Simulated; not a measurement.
**G0W0 on several functionals: GaAs (F-43m)**

One-shot GW is not self-consistent; how far does the start matter for GaAs (F-43m)?

Program: an electronic-structure code. Level of theory: G0W0 on several functionals, plane waves, PAW. Results are calculated unless marked as measured.

In doubt: masses and optical values from hybrid runs of this build are listed as unsure (step 4), which bears on the screening that GW takes from such a start.

**1. The starting structure**

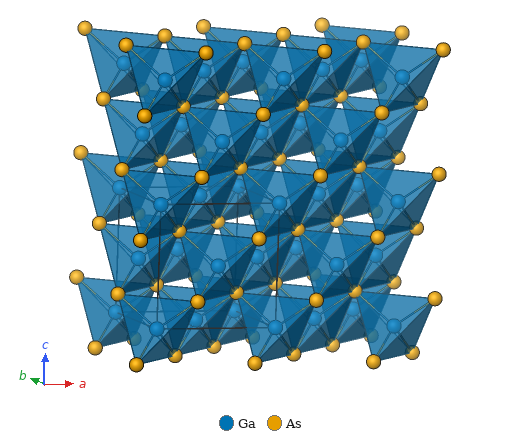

Start, viewed slightly off an axis; gallium blue, arsenic orange. 2×1×2 cells are drawn. This picture shows the conventional cell, with its axes. Some periodic images of atoms are drawn too.

The cell and positions come from the Crystallography Open Database and are kept as given unless a step says otherwise. The default PAW set here is soft_1. Its files were made with PBE.

**2. G0W0 on PBE**

Now the one-shot GW correction: screening in the RPA, then the self-energy of the levels asked for.

This step: G0W0 on PBE, plane waves, PAW.

input.yaml reads:

```yaml
crystal:
  lattice:
    - [0.0, 2.82685, 2.82685]
    - [2.82685, 0.0, 2.82685]
    - [2.82685, 2.82685, 0.0]
  atoms:
    - { symbol: Ga, position: [0.0, 0.0, 0.0] }
    - { symbol: As, position: [0.25, 0.25, 0.25] }
kpoints:
  mp_grid: { grid: [6, 6, 6] }
hamiltonian:
  xc: pbe
  pseudopotentials: { kind: paw, paw: { folder: "./paw" } }
scf:
  occupations: { method: fixed }
gw:
  n_empty_bands: 134
  ecut_chi: 120
  qp_bands: [v2, c2]
  qp_kpoints: band_edges
  screening: { model: contour_deformation }
```

Started as:

```
$ dft run input.yaml --threads 3 --pin off --max-ram 92160MiB --backend cuda --events-out ev --progress --plain --runs-dir out --devices 1 --max-vram 13GiB
```

Numbers of over 12 decimals in the logs are rounded to 6 here.

The log of the run:

```text
GPUs: using 1 of 1 available (devices: 1).
Engine: dft, x86_64-unknown-linux-gnu
Pseudopotentials: kind: paw
Pseudopotential: Ga, paw, valence charge 13, recommended cutoff 420 eV (normal), <dir>
Pseudopotential: As, paw, valence charge 15, recommended cutoff 420 eV (normal), <dir>
Functional definition: PBE
  parameter kappa = 0.804
  parameter beta = 0.066725
  exchange = pbe_x(kappa = kappa, mu = beta*pi^2/3)
  correlation = pbe_c(beta = beta)
device memory: the entry about to start is reckoned to put 0.5 GiB on a device that reports 76.5 GiB free (of which the cap on the GPU budget leaves the run 13.0 GiB)
GPU FFT provider: cuFFT
GPU libraries: cuBLAS 13.8.2, cuFFT 12.4.0, cuSOLVER 12.3.4
Crystal: 2 atoms, lattice volume = 45.179 Å³
Basis set: ecut = 420 eV, 893 PW (Γ)
Bands: 18, of which v1, the nominal top of the filled ones, is band 14 counted from 1 (13 counted from 0)
Symmetry: 24 space group operations
Space group: F-43m (ITA 216), of the structure as read, at distance tolerance 3.6e-5 Å
k-points: 16 of 216 (time reversal used)
Non-local potential: Ga, projectors of the file, l = 0: 2, l = 1: 2, l = 2: 3, l = 3: 1
Non-local potential: As, projectors of the file, l = 0: 2, l = 1: 2, l = 2: 3, l = 3: 1
PAW form: soft (Blöchl's): semilocal exchange-correlation on the pseudo side does not see the compensation charge
PAW one-centre angular grid: Ga, 590 points (default); XC on 64 Gauss nodes
PAW one-centre angular grid: As, 590 points (default); XC on 64 Gauss nodes
Initial density: superposition of atomic densities (chi_scale 0.1, normalization cell, long waves kept (reshape's long-wave potential 0.00 eV rms))
Initial wavefunctions: pseudopotential atomic-orbital guess
GPU buffer pool allocated for 19683 grid points (all kernels)
GPU transforms: local potential and band sums: pruned to the plane-wave sphere, on 25×27×27
Functional: x = pbe(κ = 0.804, μ = 0.219515), c = pbe(β = 0.066725)
SCF iter   1: F=—  HF=-8639.912317 eV  |F-HF|=—  |Δ(HF+E_count)|=         —  Δρ=4.43e-2  dr2=4.96e-1  ethr=3.10e-3  ⟨swp⟩=4.5  Hψ=1239  notcnv=0  defer=24
preconditioner: auto → none  [insulator: Δε(μ)=0.521 eV  Ē_g=15.728 eV  n_scr=14 (ndim 8)  ℏωp=23.4 eV  f_vac=0.001  ε∞_Penn≈3.2]
SCF iter   2: F=—  HF=-8639.839416 eV  |F-HF|=—  |Δ(HF+E_count)|=   7.29e-2  Δρ=1.89e-2  dr2=9.00e-2  ethr=1.77e-3  ⟨swp⟩=2.0  Hψ=454  notcnv=0  defer=26
SCF iter   3: F=—  HF=-8639.834101 eV  |F-HF|=—  |Δ(HF+E_count)|=   5.31e-3  Δρ=6.13e-3  dr2=9.70e-3  ethr=3.22e-4  ⟨swp⟩=2.1  Hψ=475  notcnv=0  defer=26
SCF iter   4: F=—  HF=-8639.826188 eV  |F-HF|=—  |Δ(HF+E_count)|=   7.91e-3  Δρ=9.50e-4  dr2=1.37e-4  ethr=3.46e-5  ⟨swp⟩=2.2  Hψ=475  notcnv=0  defer=27
SCF iter   5: F=—  HF=-8639.826289 eV  |F-HF|=—  |Δ(HF+E_count)|=   1.01e-4  Δρ=2.45e-4  dr2=1.83e-5  ethr=4.90e-7  ⟨swp⟩=2.0  Hψ=542  notcnv=0  defer=27
SCF iter   6: F=—  HF=-8639.826293 eV  |F-HF|=—  |Δ(HF+E_count)|=   4.42e-6  Δρ=7.62e-5  dr2=1.38e-6  ethr=6.54e-8  ⟨swp⟩=2.0  Hψ=512  notcnv=0  defer=24
SCF iter   7: F=-8639.826293 eV  HF=-8639.826293 eV  |F-HF|=1.51e-8  |Δ(HF+E_count)|=   6.87e-8  Δρ=1.05e-5  dr2=3.92e-8  ethr=3.57e-10  ⟨swp⟩=4.2  Hψ=1320  notcnv=0
SCF 1 converged in 7 iterations: F = -8639.826293 eV  dr2 = 3.92e-8
  greatest PAW one-centre occupation: 0.999 electrons in one spin orbital (limit 2), on the As atom at site 1 (counted from 0), in its partial waves of l = 2
device memory: the entry about to start is reckoned to put 0.6 GiB on a device that reports 74.2 GiB free (of which the cap on the GPU budget leaves the run 13.0 GiB)
NSCF: frozen V_eff on 16 k-points, pencils in batches of 32, up to order 72
the band table was solved once the SCF had ended and its energy, with any forces and stress, was formed, with the checks that follow a solve (1670 applications of the Hamiltonian). They found nothing against the state; the energy, forces and stress were not computed again (output.eigenvalues in the input reference)
device memory: the entry about to start is reckoned to put 2.5 GiB on a device that reports 72.6 GiB free (of which the cap on the GPU budget leaves the run 13.0 GiB)
NSCF: frozen V_eff on 16 k-points
G₀W₀ screening: q 1/16
[... further progress lines ...]
device memory: the entry about to start is reckoned to put 0.3 GiB on a device that reports 73.7 GiB free (of which the cap on the GPU budget leaves the run 13.0 GiB)
NSCF: frozen V_eff on 1 k-points
device memory: the entry about to start is reckoned to put 0.3 GiB on a device that reports 73.8 GiB free (of which the cap on the GPU budget leaves the run 13.0 GiB)
NSCF: frozen V_eff on 1 k-points
SCF converged after 7 iterations
Free energy (F): -8639.826293 eV
Harris-Foulkes:  -8639.826293 eV  (|F-HF|=1.51e-8)
Internal energy: -8639.826293 eV  (E = F + TS)
E sigma→0 (E₀):  -8639.826293 eV
Fermi energy:    7.933069 eV
--- Per-component energies (eV) ---
  E_band       = -319.052662
  E_kinetic    = 210.016427
  E_local      = -3658.500103  (includes V_loc(G=0)·N_el)
  E_nonlocal   = -486.159870
  E_hartree    = 2132.557420
  E_xc         = -133.989272
  E_vxc        = -130.083911  (∫ρ·V_xc dr)
  E_paw        = -4005.022870  (= ΣΔE_a)
  E_vpaw       = -519.429843  (= ΣTr[D̂ρ^β])
  E_aug_tail   = -0.000239  (compensation charges beyond the density's cutoff)
  E_ewald      = -2698.727786
  E_smearing   = -0.000000  (= −TS)
  E_closure    = 0.000000  (closes the sum)
  Σ components = -8639.826293   (vs F -8639.826293, Δ=0.00e0)
--- Band table (eV; the first three rows and the last of 16) ---
  k-point 0: bands = [... 10 lower, -4.7939, 7.9331, 7.9331, 7.9331, 8.4491, 11.6676, 11.6676, 11.6676]
  k-point 1: bands = [... 10 lower, -4.4733, 5.2230, 7.5527, 7.5527, 9.5664, 12.2146, 12.2146, 12.6171]
  k-point 2: bands = [... 10 lower, -3.6463, 2.5585, 7.0068, 7.0068, 9.1504, 12.6339, 12.6339, 15.1832]
  k-point 15: bands = [... 10 lower, -2.2491, 1.2558, 4.5909, 4.7343, 11.2099, 11.3881, 15.0493, 15.3507]
--- G₀W₀: contour deformation, 8 samples at zero and on the imaginary axis and 2 off it, 216 q-points, 134 empty bands' worth ---
  eigenvalues of the whole cell's RPA ε∞ on this k-mesh (on a slab, of 1 + 4πα/V) = 50.1085, 50.1085, 50.1085; static W/v taken at q = 0 is 0.019957
  bands read: the sum over 148 bands ends inside a degenerate multiplet in 5 slots, whose members it reads at an even weight; the widest, k=0: bands 148 to 150 (counted from 1) at 1/3 each
  gw.qp_kpoints: band_edges: 8 of 16 stored k-points solved, in 1 pass; an edge of the gap read off the rows below is read off those points alone
    valence top: of the k-points left out ik 8 came nearest to being solved in a further pass, in band 14 (counted from 1, as in the quasiparticle table): it holds the edge there only if its correction is more favourable than any solved in that band by at least 0.527 eV; those differ by 0.096 eV
    conduction bottom: of the k-points left out ik 10 came nearest to being solved in a further pass, in band 15 (counted from 1, as in the quasiparticle table): it holds the edge there only if its correction is more favourable than any solved in that band by at least 0.886 eV; those differ by 0.454 eV
    ik  band        ε_KS         Σx   Σc(E_QP)       V_xc       Z   E_QP_lin       E_QP  E_QP is
     0    13      7.9331   -16.8657     1.0864   -15.3218  0.7492     7.4558     7.4755  root
     0    14      7.9331   -16.8657     1.0864   -15.3218  0.7492     7.4558     7.4755  root
     0    15      8.4491   -12.0394    -3.6950   -16.0455  0.7607     8.7661     8.7602  root
     0    16     11.6676    -7.8370    -4.2899   -12.1900  0.7452    11.7309    11.7307  root
     1    13      7.5527   -16.5279     1.1818   -14.8767  0.7470     7.0611     7.0833  root
     1    14      7.5527   -16.5279     1.1818   -14.8767  0.7470     7.0611     7.0833  root
     1    15      9.5664   -10.4272    -3.7865   -14.3934  0.7566     9.7478     9.7462  root
     1    16     12.2146    -7.9984    -4.4533   -12.5239  0.7390    12.2871    12.2868  root
     2    13      7.0068   -16.3217     1.4047   -14.4264  0.7426     6.4876     6.5163  root
     2    14      7.0068   -16.3217     1.4047   -14.4264  0.7426     6.4876     6.5163  root
     2    15      9.1504    -9.7922    -3.7447   -13.6743  0.7604     9.2886     9.2877  root
     2    16     12.6339    -7.5851    -4.5699   -12.2005  0.7355    12.6794    12.6793  root
     3    13      6.7917   -16.2821     1.5011   -14.2830  0.7407     6.2616     6.2937  root
     3    14      6.7917   -16.2821     1.5011   -14.2830  0.7407     6.2616     6.2937  root
     3    15      8.9341    -9.8476    -3.6858   -13.6583  0.7614     9.0598     9.0590  root
     3    16     12.5740    -7.3305    -4.5197   -11.8709  0.7374    12.5946    12.5946  root
     4    13      6.9212   -16.0576     1.3764   -14.1913  0.7420     6.4029     6.4314  root
     4    14      6.9212   -16.0576     1.3764   -14.1913  0.7420     6.4029     6.4314  root
     4    15     10.4480    -8.9879    -3.9815   -13.0592  0.7517    10.5382    10.5378  root
     4    16     11.0504    -9.5538    -4.0659   -13.7194  0.7506    11.1506    11.1502  root
     6    13      5.2998   -15.6103     1.8935   -13.2170  0.7224     4.7659     4.7999  root
     6    14      6.2945   -15.9878     1.6761   -13.8014  0.7356     5.7443     5.7842  root
     6    15     10.2603    -9.1968    -3.9341   -13.2070  0.7548    10.3367    10.3365  root
     6    16     12.3998    -7.6551    -4.5381   -12.2247  0.7371    12.4314    12.4313  root
     9    13      5.7084   -15.7545     1.8990   -13.3123  0.7275     5.1389     5.1652  root
     9    14      5.7084   -15.7545     1.8990   -13.3123  0.7275     5.1389     5.1652  root
     9    15      9.5099    -7.6302    -3.7049   -11.2685  0.7639     9.4436     9.4433  root
     9    16     10.5787    -7.7081    -4.0683   -11.7607  0.7561    10.5631    10.5631  root
    12    13      5.2564   -15.6704     2.0971   -13.0194  0.7208     4.6745     4.7025  root
    12    14      5.2564   -15.6704     2.0971   -13.0194  0.7208     4.6745     4.7025  root
    12    15      9.3994    -6.8910    -3.7166   -10.4650  0.7675     9.2578     9.2569  root
    12    16      9.5941    -8.1810    -3.7542   -11.9072  0.7615     9.5661     9.5661  root
```

Run time: 21 s. Hardware: 1 × NVIDIA H100 80GB HBM3 (shared by 6 runs) with 3 threads of AMD EPYC 7R13 (Zen 3), shared host; peak memory 1.1 GiB; 9.6 s of CPU time.

Reading the cycles: dr2 is the Hartree energy of the density residual (eV), the measure of convergence; HF is the Harris–Foulkes estimate of the energy, which meets the free energy F at convergence.

This step gave:

```
bands summed                                 : 148
RPA ε∞ on this mesh (eigenvalues)            : 50.11, 50.11, 50.11
plane waves in the screening matrix          : 137
q-points in the mesh                         : 216
G0W0 gap on the mesh                         : 1.285 eV
k of the valence top                         : 0, 0, 0
k of the conduction bottom                   : 0, 0, 0
starting gap on the mesh                     : 0.5160 eV
Z at the valence top                         : 0.7492
Z at the conduction bottom                   : 0.7607
least direct G0W0 gap on the computed points : 1.285 eV
```

The gap on the mesh goes from 0.52 eV to 1.28 eV, a correction of +0.77 eV. Between the two edge states, bare exchange in place of the xc potential would open the gap by 5.55 eV, and correlation takes back 4.78 eV.

**3. G0W0 on r2SCAN**

One-shot GW remembers its start. Another functional's orbitals and levels show by how much.

This step: G0W0 on r2SCAN, plane waves, PAW.

input.yaml: that of step 2 with these lines changed.

```diff
@@ -11,3 +11,3 @@
 hamiltonian:
-  xc: pbe
+  xc: r2scan
   pseudopotentials: { kind: paw, paw: { folder: "./paw" } }
```

The log of the run:

```text
GPUs: using 1 of 1 available (devices: 1).
[...]
GPU FFT provider: cuFFT
GPU libraries: cuBLAS 13.8.2, cuFFT 12.4.0, cuSOLVER 12.3.4
Crystal: 2 atoms, lattice volume = 45.179 Å³
Basis set: ecut = 500 eV, 1139 PW (Γ), exchange–correlation on 120×120×120 points (64 copies of the dense FFT grid, shifted against one another)
Bands: 18, of which v1, the nominal top of the filled ones, is band 14 counted from 1 (13 counted from 0)
[... 1 set-up line as in the run before ...]
[...]
k-points: 16 of 216 (time reversal used)
[...]
GPU buffer pool allocated for 27000 grid points (all kernels)
[...]
iter 1 solved again at ethr=2.05e-3 eV; its pass at ethr=3.10e-3 eV (dr2=5.75e-1 eV) is discarded
[...]
SCF iter   7: F=-8655.752814 eV  HF=-8655.752814 eV  |F-HF|=1.18e-8  |Δ(HF+E_count)|=   5.29e-7  Δρ=8.26e-6  dr2=2.10e-8  dr2_τ=7.92e-10  ethr=3.57e-10  ⟨swp⟩=5.3  Hψ=1202  notcnv=0
SCF 1 converged in 7 iterations: F = -8655.752814 eV  dr2 = 2.10e-8
[...]
NSCF: frozen V_eff on 16 k-points, pencils in batches of 32, up to order 72
[...]
NSCF: frozen V_eff on 16 k-points
G₀W₀ screening: q 1/16
[... further progress lines ...]
[...]
SCF converged after 7 iterations
Free energy (F): -8655.752814 eV
[...]
Internal energy: -8655.752814 eV  (E = F + TS)
E sigma→0 (E₀):  -8655.752814 eV
Fermi energy:    7.682218 eV
[...]
--- Band table (eV; the first three rows and the last of 16) ---
  k-point 0: bands = [... 10 lower, -5.5216, 7.6822, 7.6822, 7.6822, 8.7006, 11.7318, 11.7318, 11.7318]
  k-point 1: bands = [... 10 lower, -5.1838, 4.9926, 7.2906, 7.2906, 9.7112, 12.3012, 12.3012, 12.7931]
  k-point 2: bands = [... 10 lower, -4.3152, 2.1946, 6.7224, 6.7224, 9.2790, 12.7407, 12.7407, 15.4827]
  k-point 15: bands = [... 10 lower, -2.8502, 0.8430, 4.2355, 4.3901, 11.2989, 11.4917, 15.3354, 15.6275]
[...]
0    13      7.6822   -16.9745     1.0554   -15.6351  0.7740     7.3964     7.3982  root
     0    14      7.6822   -16.9745     1.0554   -15.6351  0.7740     7.3964     7.3982  root
     0    15      8.7006   -11.7549    -3.7403   -15.7669  0.7847     8.9740     8.9724  root
     0    16     11.7318    -7.7943    -4.1848   -12.1173  0.7718    11.8705    11.8700  root
     1    13      7.2906   -16.6404     1.1404   -15.2056  0.7718     6.9941     6.9961  root
     1    14      7.2906   -16.6404     1.1404   -15.2056  0.7718     6.9941     6.9961  root
     1    15      9.7112   -10.2610    -3.8063   -14.2844  0.7811     9.9293     9.9282  root
     1    16     12.3012    -7.9461    -4.3397   -12.4203  0.7647    12.4361    12.4357  root
[...]
12    13      4.9064   -15.7465     1.9793   -13.4167  0.7464     4.5520     4.5559  root
    12    14      4.9064   -15.7465     1.9793   -13.4167  0.7464     4.5520     4.5559  root
    12    15      9.4432    -6.8100    -3.6615   -10.3927  0.7921     9.3645     9.3644  root
    12    16      9.6401    -8.1445    -3.6996   -11.9052  0.7862     9.7012     9.7011  root
```

The job ended after 24 s (1 × NVIDIA H100 80GB HBM3 (shared by 6 runs) with 3 threads; peak memory 1.2 GiB).

This step gave:

| Quantity | Value |
| --- | --- |
| bands summed | 148 |
| RPA ε∞ on this mesh (eigenvalues) | 17.33, 17.33, 17.33 |
| plane waves in the screening matrix | 137 |
| q-points in the mesh | 216 |
| G0W0 gap on the mesh | 1.574 eV |
| k of the valence top | 0, 0, 0 |
| k of the conduction bottom | 0, 0, 0 |
| starting gap on the mesh | 1.018 eV |
| Z at the valence top | 0.7740 |
| Z at the conduction bottom | 0.7847 |
| least direct G0W0 gap on the computed points | 1.574 eV |

Against the run with 6×6×6 mesh, 134 empty bands, screening to 120 eV on PBE, the gap moves by +0.29 eV, while the start moved by +0.50 eV.

**4. G0W0 on HSE06**

This step: G0W0 on HSE06, plane waves, PAW.

input.yaml: that of step 3 with these lines changed.

```diff
@@ -11,3 +11,3 @@
 hamiltonian:
-  xc: r2scan
+  xc: hse06
   pseudopotentials: { kind: paw, paw: { folder: "./paw" } }
```

The log of the run:

```text
GPUs: using 1 of 1 available (devices: 1).
[...]
davidson cushion auto → on  (no smearing: the cushion is to keep the highest requested band from converging to the state above it; pin scf.eigensolver.cushion to override)
[...]
GPU FFT provider: cuFFT
GPU libraries: cuBLAS 13.8.2, cuFFT 12.4.0, cuSOLVER 12.3.4
Crystal: 2 atoms, lattice volume = 45.179 Å³
Basis set: ecut = 420 eV, 893 PW (Γ)
[...]
1    15      9.9772    -9.9919    -3.7644   -13.7985  0.7971    10.0194    10.0194  root
     1    16     12.6400    -7.7292    -4.2306   -11.8641  0.7812    12.5445    12.5442  root
[...]
12    13      4.6087   -15.6553     1.8602   -13.5965  0.7651     4.4093     4.4100  root
    12    14      4.6087   -15.6553     1.8602   -13.5965  0.7651     4.4093     4.4100  root
    12    15      9.5793    -6.5770    -3.6107   -10.0163  0.8068     9.4083     9.4079  root
    12    16      9.8440    -7.7900    -3.6458   -11.3452  0.8019     9.7534     9.7533  root
[key lines of the parts left out:]
Free energy (F): -8641.596583 eV
Fermi energy:    7.519891 eV
```

The job ended after 38 s (1 × NVIDIA H100 80GB HBM3 (shared by 6 runs) with 3 threads; peak memory 1.4 GiB; 27 s of CPU time).

Numbers from this step:

```
bands summed                                 : 148
RPA ε∞ on this mesh (eigenvalues)            : 12.42, 12.42, 12.42
plane waves in the screening matrix          : 137
G0W0 gap on the mesh                         : 1.773 eV
k of the valence top                         : 0, 0, 0
k of the conduction bottom                   : 0, 0, 0
starting gap on the mesh                     : 1.421 eV
least direct G0W0 gap on the computed points : 1.773 eV
```

Against the run with 6×6×6 mesh, 134 empty bands, screening to 120 eV on r2SCAN, the gap moves by +0.20 eV, while the start moved by +0.40 eV.

**5. The starts together**

All on the 6×6×6 mesh with 134 empty bands and screening to 120 eV. Times are wall times on 1 × NVIDIA H100 80GB HBM3 (shared by 6 runs) with 3 threads of AMD EPYC 7R13 (Zen 3), shared host, good to a factor of about two.

```csv
start,starting gap (eV),shift (eV),G0W0 gap (eV),RPA ε∞ (harmonic mean),"Z (valence, conduction)",time
PBE,0.52,+0.77,1.28,50.11,"0.75, 0.76",21 s
r2SCAN,1.02,+0.56,1.57,17.33,"0.77, 0.78",24 s
HSE06,1.42,+0.35,1.77,12.42,"0.79, 0.80",38 s
```

The parts of the quasiparticle energy at the two band edges (eV; QP = start + Σx + Σc − Vxc):

```csv
run,edge,start,Σx,Σc,Vxc,Z,QP
PBE,valence top,7.93,-16.87,1.09,-15.32,0.75,7.48
PBE,conduction bottom,8.45,-12.04,-3.69,-16.05,0.76,8.76
r2SCAN,valence top,7.68,-16.97,1.06,-15.64,0.77,7.40
r2SCAN,conduction bottom,8.70,-11.75,-3.74,-15.77,0.78,8.97
HSE06,valence top,7.52,-16.77,1.00,-15.53,0.79,7.29
HSE06,conduction bottom,8.94,-11.46,-3.70,-15.29,0.80,9.07
```

For a hybrid start, Vxc holds its share of exact exchange.

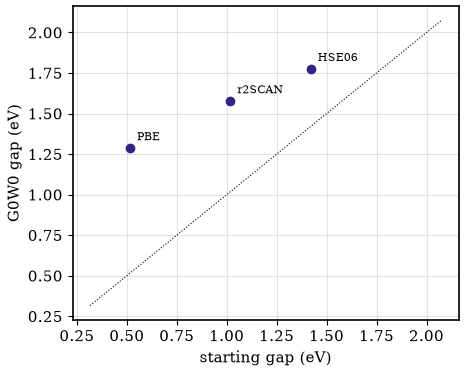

G0W0 gap against starting gap; on the dotted line the correction would vanish.

**6. What came out**

```
G0W0@PBE     : 1.28 eV (start 0.52 eV)
G0W0@r2SCAN  : 1.57 eV (start 1.02 eV)
G0W0@HSE06   : 1.77 eV (start 1.42 eV)
known limits : not at the basis limit; mesh may overstate the screening; no spin-orbit coupling; coarse k mesh
```

What this shows: The starting gaps span 0.90 eV and the G0W0 gaps 0.49 eV. Between PBE and HSE06, 0.49 eV of the 0.90 eV survives, 54 %. HSE06 screens less than PBE (ε∞ 12.42 against 50.11). Of the 0.49 eV by which its G0W0 gap is higher, the correlation part gives +0.07 eV, and exchange with the one-particle terms, which follow the orbitals, +0.42 eV. The smallest correction, +0.35 eV, is on HSE06, the start nearest to reproducing itself. Bands and cutoff are finite, so the gap is not at the basis limit. The miss can reach some tenths of an eV and take either sign; the mesh is an error of its own. The 6×6×6 mesh is coarse for this cell (its supercell is 24 Å along the shortest edge). The RPA ε∞ on it, from the PBE start, is 50.11; such meshes misread the long-range screening, most where the gap is narrow. For the PBE start: The RPA ε∞ on this mesh reaches over 25; with a narrow direct gap a coarse mesh can overstate it, and the correction is then too small. The many-body steps are scalar-relativistic: spin-orbit coupling is not in them.

[Paths, hosts, dates, memory and timing lines, banners, echoed tables and standing remarks are left out of the program output.]

[Logs are printed without paths, hosts, clocks, repeated set-up lines and the standing remarks that a program may print on its own settings, such as how far it seeks lower states.]

[Runs of the session that timed out or met a known fault of the program may be left out.]

[Cells called generated may have been cut or substituted from an entry of the Crystallography Open Database or the Materials Project.]

[Hosts, paths, dates, database ids (printed as entryN), source tags and the programs' standing remarks are cut or masked in the printed files.]
